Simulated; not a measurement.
# CsGeBr3 (R3m): G0W0 under other settings

A base run on CsGeBr3 (R3m), then changed inputs.

Method: G0W0 on PBE, plane waves, PAW.

### 1. The starting structure

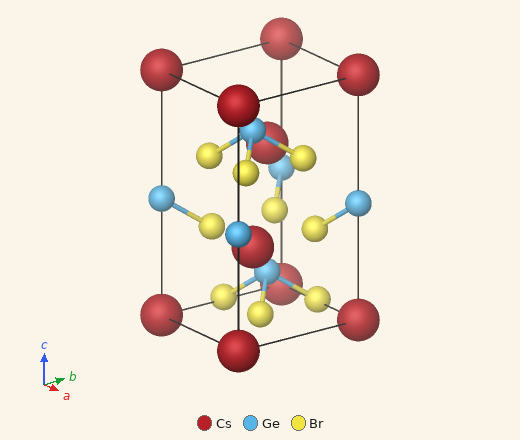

The starting structure, seen slightly off an axis (caesium red, germanium blue, bromine yellow). This picture shows the conventional cell, with its axes. Bonds to atoms that aren't drawn are left out. Some periodic images of atoms are drawn too.

As a file:

```cif
data_structure
_symmetry_space_group_name_H-M 'R3m:H'
_symmetry_Int_Tables_number 160
_cell_length_a 7.9386
_cell_length_b 7.9386
_cell_length_c 10.0049
_cell_angle_alpha 90.000
_cell_angle_beta 90.000
_cell_angle_gamma 120.000
_cell_volume 546.04
loop_
_atom_site_label
_atom_site_type_symbol
_atom_site_symmetry_multiplicity
_atom_site_Wyckoff_symbol
_atom_site_fract_x
_atom_site_fract_y
_atom_site_fract_z
_atom_site_occupancy
Cs1 Cs 3 a 0.33333 0.66667 0.66797 1
Ge1 Ge 3 a 0.33333 0.66667 0.14375 1
Br1 Br 9 b 0.01546 0.50773 0.01320 1
```

The cell and positions are those that the Materials Project relaxed with its own functionals (PBE, PBE+U or r2SCAN), kept fixed. Spin-orbit coupling is left out unless a step names it. The default PAW set here is soft_2. Its files were made with PBE.

### 2. The base run: 4×4×4 mesh, 352 empty bands, screening to 90 eV

Now the one-shot GW correction: screening in the RPA, then the self-energy of the levels asked for.

Input file input.yaml:

```yaml
crystal:
  lattice:
    - [3.9692828316, 2.2916665113, 3.3349688208]
    - [-3.9692828316, 2.2916665113, 3.3349688208]
    - [0.0, -4.5833330226, 3.3349688208]
  atoms:
    - { symbol: Cs, position: [0.00130404, 0.00130404, 0.00130404] }
    - { symbol: Ge, position: [0.47708291, 0.47708291, 0.47708291] }
    - { symbol: Br, position: [0.02866813, 0.50547246, 0.50547246] }
    - { symbol: Br, position: [0.50547246, 0.50547246, 0.02866813] }
    - { symbol: Br, position: [0.50547246, 0.02866813, 0.50547246] }
kpoints:
  mp_grid: { grid: [4, 4, 4] }
hamiltonian:
  xc: pbe
scf:
  occupations: { method: fixed }
gw:
  n_empty_bands: 352
  ecut_chi: 90.0
  qp_bands: [v2, c2]
  qp_kpoints: band_edges
  screening: { model: contour_deformation }
```

Command:

```bash
dft run input.yaml --threads 3 --pin off --max-ram 64512MiB --backend cuda --events-out ev --progress --plain --runs-dir out --devices 1 --max-vram 24GiB  # rebuilt from the run's record
```

Numbers of over 12 decimals in the logs are rounded to 6 here.

The log of the run:

```text
GPUs: using 1 of 1 available (devices: 1).
Engine: dft, x86_64-unknown-linux-gnu
Pseudopotentials: kind: paw
Pseudopotential: Cs, paw, valence charge 9, recommended cutoff 420 eV (normal), Cs.paw
Pseudopotential: Ge, paw, valence charge 14, recommended cutoff 420 eV (normal), Ge.paw
Pseudopotential: Br, paw, valence charge 7, recommended cutoff 420 eV (normal), Br.paw
Functional definition: PBE
  parameter kappa = 0.804
  parameter beta = 0.066725
  exchange = pbe_x(kappa = kappa, mu = beta*pi^2/3)
  correlation = pbe_c(beta = beta)
device memory: the entry about to start is reckoned to put 1.2 GiB on a device that reports 65.4 GiB free (of which the cap on the GPU budget leaves the run 24.0 GiB)
GPU FFT provider: cuFFT
GPU libraries: cuBLAS 13.8.2, cuFFT 12.4.0, cuSOLVER 12.3.4
Crystal: 5 atoms, lattice volume = 182.015 Å³
Basis set: ecut = 420 eV, 3569 PW (Γ)
Bands: 27, of which v1, the nominal top of the filled ones, is band 22 counted from 1 (21 counted from 0)
Symmetry: 6 space group operations
Space group: R3m (ITA 160), of the structure as read, at distance tolerance 5.7e-5 Å
k-points: 13 of 64 (time reversal used)
Non-local potential: Cs, projectors of the file, l = 0: 3, l = 1: 2, l = 2: 2, l = 3: 2
Non-local potential: Ge, projectors of the file, l = 0: 2, l = 1: 2, l = 2: 3, l = 3: 1
Non-local potential: Br, projectors of the file, l = 0: 2, l = 1: 2, l = 2: 2
PAW form: soft (Blöchl's): semilocal exchange-correlation on the pseudo side does not see the compensation charge
PAW one-centre angular grid: Cs, 194 points (default); XC on 64 Gauss nodes
PAW one-centre angular grid: Ge, 590 points (default); XC on 64 Gauss nodes
PAW one-centre angular grid: Br, 110 points (default); XC on 64 Gauss nodes
Initial density: superposition of atomic densities (neutral atoms: chi_scale 0, normalization atom), corrected by the library's trained network
Initial wavefunctions: pseudopotential atomic-orbital guess
GPU buffer pool allocated for 64000 grid points (all kernels)
GPU transforms: local potential and band sums: pruned to the plane-wave sphere, on 40×40×40
Functional: x = pbe(κ = 0.804, μ = 0.219515), c = pbe(β = 0.066725)
SCF iter   1: F=—  HF=-18320.941313 eV  |F-HF|=—  |Δ(HF+E_count)|=         —  Δρ=1.08e-3  dr2=2.93e-3  ethr=1.77e-3  ⟨swp⟩=5.8  Hψ=1457  notcnv=0  defer=34
preconditioner: auto → Resta (q_TF=auto, 2.153 Å⁻¹)  ε∞=3.3  [insulator: Δε(μ)=1.226 eV  Ē_g=10.367 eV  n_scr=26 (ndim 8)  ℏωp=15.6 eV  f_vac=0.040  ε∞_Penn≈3.3]
SCF iter   2: F=—  HF=-18320.941339 eV  |F-HF|=—  |Δ(HF+E_count)|=   2.60e-5  Δρ=4.94e-4  dr2=3.50e-4  ethr=6.65e-6  ⟨swp⟩=3.2  Hψ=845  notcnv=0  defer=38
[...]
E_hartree    = 1670.036219
  E_xc         = -1042.898560
  E_vxc        = -500.743484  (∫ρ·V_xc dr)
  E_paw        = -13820.436261  (= ΣΔE_a)
  E_vpaw       = -357.063031  (= ΣTr[D̂ρ^β])
  E_aug_tail   = 0.000284  (compensation charges beyond the density's cutoff)
  E_ewald      = -2323.411715
  E_smearing   = -0.000000  (= −TS)
  E_closure    = 0.000000  (closes the sum)
  Σ components = -18320.941530   (vs F -18320.941530, Δ=0.00e0)
--- Band table (eV; the first three rows and the last of 13) ---
  k-point 0: bands = [... 18 lower, 1.6646, 1.7952, 1.7952, 1.8502, 7.0819, 7.9392, 7.9392, 8.1683, ... 1 higher]
  k-point 1: bands = [... 18 lower, 1.6043, 1.6057, 1.7252, 1.9649, 7.6248, 7.7559, 8.3704, 8.4190, ... 1 higher]
  k-point 2: bands = [... 18 lower, 1.5365, 1.5388, 1.6598, 2.4388, 6.1924, 8.5539, 8.6794, 8.9903, ... 1 higher]
  k-point 12: bands = [... 18 lower, 2.1484, 2.1484, 2.1643, 4.0210, 5.2329, 5.4342, 5.4342, 8.5895, ... 1 higher]
--- G₀W₀: contour deformation, 7 samples at zero and on the imaginary axis and 2 off it, 64 q-points, 352 empty bands' worth ---
  eigenvalues of the whole cell's RPA ε∞ on this k-mesh (on a slab, of 1 + 4πα/V) = 5.7743, 5.7743, 6.0635; static W/v taken at q = 0 is 0.170373
  bands read: the sum over 374 bands ends inside a degenerate multiplet in 1 slot, whose members it reads at an even weight; the widest, k=0: bands 374 to 375 (counted from 1) at 1/2 each
  gw.qp_kpoints: band_edges: 4 of 13 stored k-points solved, in 1 pass; an edge of the gap read off the rows below is read off those points alone
    valence top: of the k-points left out ik 11 came nearest to being solved in a further pass, in band 22 (counted from 1, as in the quasiparticle table): it holds the edge there only if its correction is more favourable than any solved in that band by at least 1.138 eV; those differ by 0.447 eV
    conduction bottom: of the k-points left out ik 8 came nearest to being solved in a further pass, in band 23 (counted from 1, as in the quasiparticle table): it holds the edge there only if its correction is more favourable than any solved in that band by at least 0.404 eV; those differ by 0.194 eV
    ik  band        ε_KS         Σx   Σc(E_QP)       V_xc       Z   E_QP_lin       E_QP  E_QP is
     0    21      1.7952   -19.4744     2.7685   -15.7470  0.7355     0.7912     0.8363  root
     0    22      1.8502   -19.2747     2.7286   -15.6193  0.7324     0.8812     0.9234  root
     0    23      7.0819    -4.1310    -3.3903    -7.7854  0.8116     7.3478     7.3460  root
     0    24      7.9392    -3.6413    -3.3694    -7.3663  0.8105     8.2982     8.2948  root
     6    21      2.1440   -19.6976     2.7856   -15.9381  0.7382     1.1242     1.1702  root
     6    22      3.2522   -18.0832     1.2844   -16.2295  0.7522     2.6734     2.6831  root
     6    23      5.7290    -8.8016    -3.4511   -12.7109  0.7653     6.1931     6.1871  root
     6    24      5.9021    -8.6910    -3.4867   -12.6258  0.7627     6.3559     6.3501  root
[...]
12    21      2.1643   -19.7570     2.7887   -15.9931  0.7385     1.1431     1.1890  root
    12    22      4.0210   -17.9240     0.8672   -16.5773  0.7584     3.5358     3.5416  root
    12    23      5.2329    -8.4956    -3.3316   -12.2568  0.7717     5.6674     5.6625  root
    12    24      5.4342    -8.1714    -3.3664   -11.9441  0.7698     5.8450     5.8406  root
[key lines of the parts left out:]
SCF converged after 6 iterations
Free energy (F): -18320.941530 eV
Fermi energy:    4.020976 eV
```

The job ended after 11 s (1 × NVIDIA H100 80GB HBM3 (shared by 3 runs) with 3 threads of AMD EPYC 7R13 (Zen 3), shared host; peak memory 1.8 GiB).

This step gave:

| Property | Result |
| --- | --- |
| bands summed | 374 |
| RPA ε∞ on this mesh (eigenvalues) | 5.774, 5.774, 6.064 |
| plane waves in the screening matrix | 353 |
| q-points in the mesh | 64 |
| G0W0 gap on the mesh | 2.121 eV |
| k of the valence top | -0.5, -0.5, -0.5 |
| k of the conduction bottom | -0.5, -0.5, -0.5 |
| starting gap on the mesh | 1.212 eV |
| Z at the valence top | 0.7584 |
| Z at the conduction bottom | 0.7717 |
| least direct G0W0 gap on the computed points | 2.121 eV |

The gap on the mesh goes from 1.21 eV to 2.12 eV, a correction of +0.91 eV. Between the two edge states, bare exchange in place of the xc potential would open the gap by 5.11 eV, and correlation takes back 4.20 eV.

### 3. Variant: fewer bands

Changes to input.yaml since step 2:

```diff
@@ -12,3 +12,3 @@
 kpoints:
-  mp_grid: { grid: [4, 4, 4] }
+  mp_grid: { grid: [2, 2, 2] }
 hamiltonian:
@@ -18,4 +18,4 @@
 gw:
-  n_empty_bands: 352
-  ecut_chi: 90.0
+  n_empty_bands: 82
+  ecut_chi: 60
   qp_bands: [v2, c2]
```

The log of the run:

```text
GPUs: using 1 of 1 available (devices: 1).
[...]
concurrent solve slots: 2 of 3 are kept, ahead of what memory takes: no pass of the eigensolver takes more rounds on 2
[...]
GPU FFT provider: cuFFT
GPU libraries: cuBLAS 13.8.2, cuFFT 12.4.0, cuSOLVER 12.3.4
Crystal: 5 atoms, lattice volume = 182.015 Å³
Basis set: ecut = 420 eV, 3569 PW (Γ)
Bands: 27, of which v1, the nominal top of the filled ones, is band 22 counted from 1 (21 counted from 0)
[... 1 set-up line as in the run before ...]
[...]
k-points: 4 of 8
[...]
GPU buffer pool allocated for 64000 grid points (all kernels)
[...]
SCF iter   1: F=—  HF=-18320.403269 eV  |F-HF|=—  |Δ(HF+E_count)|=         —  Δρ=4.04e-3  dr2=3.11e-2  ethr=1.77e-3  ⟨swp⟩=6.0  Hψ=454  notcnv=0  defer=11
[...]
SCF iter   7: F=-18320.398214 eV  HF=-18320.398214 eV  |F-HF|=1.01e-8  |Δ(HF+E_count)|=   2.04e-7  Δρ=2.60e-6  dr2=2.25e-8  ethr=2.27e-10  ⟨swp⟩=12.8  Hψ=529  notcnv=0
SCF 1 converged in 7 iterations: F = -18320.398214 eV  dr2 = 2.25e-8
[...]
NSCF: frozen V_eff on 4 k-points
[...]
G₀W₀ screening: q 1/4
[... further progress lines ...]
[...]
SCF converged after 7 iterations
Free energy (F): -18320.398214 eV
[...]
Internal energy: -18320.398214 eV  (E = F + TS)
E sigma→0 (E₀):  -18320.398214 eV
Fermi energy:    4.029250 eV
[...]
--- Band table (eV) ---
  k-point 0: bands = [... 18 lower, 1.7066, 1.8376, 1.8376, 1.8934, 7.0965, 7.9533, 7.9533, 8.1661, ... 1 higher]
  k-point 1: bands = [... 18 lower, 1.5786, 1.5786, 1.7009, 2.4630, 6.1802, 8.5664, 8.6826, 8.9979, ... 1 higher]
  k-point 2: bands = [... 18 lower, 1.4828, 1.5208, 2.1887, 3.2672, 5.7171, 5.8938, 8.6765, 9.2492, ... 1 higher]
  k-point 3: bands = [... 18 lower, 2.1929, 2.1929, 2.2095, 4.0293, 5.2202, 5.4269, 5.4269, 8.5985, ... 1 higher]
[...]
0    21      1.8376   -19.5223     3.3663   -15.7339  0.7216     1.4068     1.4155  root
     0    22      1.8934   -19.3187     3.3031   -15.6064  0.7202     1.4760     1.4842  root
     0    23      7.0965    -4.0489    -3.4623    -7.7914  0.7813     7.3799     7.3767  root
     0    24      7.9533    -3.5927    -3.3655    -7.3668  0.7812     8.3690     8.3618  root
     1    21      1.7009   -19.1688     3.4116   -15.2891  0.7194     1.2217     1.2328  root
     1    22      2.4630   -18.8169     2.6813   -15.9419  0.7257     2.2677     2.2694  root
     1    23      6.1802    -8.5272    -3.5701   -12.9811  0.7399     7.1169     7.0639  root
     1    24      8.5664    -6.4492    -3.6360   -10.7852  0.7539     9.2937     9.2665  root
[...]
3    21      2.2095   -19.8171     3.4133   -15.9809  0.7236     1.7781     1.7867  root
     3    22      4.0293   -18.6916     2.1433   -16.5577  0.7368     4.0386     4.0387  root
     3    23      5.2202    -8.0804    -3.3749   -12.2466  0.7497     6.0476     6.0115  root
     3    24      5.4269    -7.7704    -3.3972   -11.9231  0.7482     6.2142     6.1825  root
```

Run time: 6.2 s. Hardware: 1 × NVIDIA H100 80GB HBM3 (shared by 3 runs) with 3 threads; peak memory 1.1 GiB; 8.3 s of CPU time.

Against the base:

| setting | base | variant |
| --- | --- | --- |
| mesh | 4×4×4 | 2×2×2 |
| empty bands | 352 | 82 |
| screening cutoff (eV) | 90.0 | 60 |

| quantity | variant | base |
| --- | --- | --- |
| starting gap on the mesh | 1.191 | 1.212 |
| G0W0 gap on the mesh | 1.973 | 2.121 |
| least direct G0W0 gap on the computed points | 1.973 | 2.121 |
| Z at the valence top | 0.737 | 0.758 |
| Z at the conduction bottom | 0.750 | 0.772 |

### 4. What came out

```json
{
 "base": "2.12 eV, 11 s",
 "fewer bands": "1.97 eV, 6.2 s"
}
```

What this shows: Fewer bands: the gap moves by −0.15 eV; such settings are too crude to quote. The variant differs from the base in mesh, empty bands and screening cutoff together, so the change can't be laid to one of them. All runs here use a coarse mesh and modest cutoffs; they test settings and are not final values. The many-body steps are scalar-relativistic: spin-orbit coupling is not in them.

[Paths, hosts, dates, memory and timing lines, banners, echoed tables and standing remarks are left out of the program output.]

[Logs are printed without paths, hosts, clocks, repeated set-up lines and the standing remarks that a program may print on its own settings, such as how far it seeks lower states.]

[Runs of the session that timed out or met a known fault of the program may be left out.]

[Cells called generated may have been cut or substituted from an entry of the Crystallography Open Database or the Materials Project.]

[Hosts, paths, dates, database ids (printed as entryN), source tags and the programs' standing remarks are cut or masked in the printed files.]
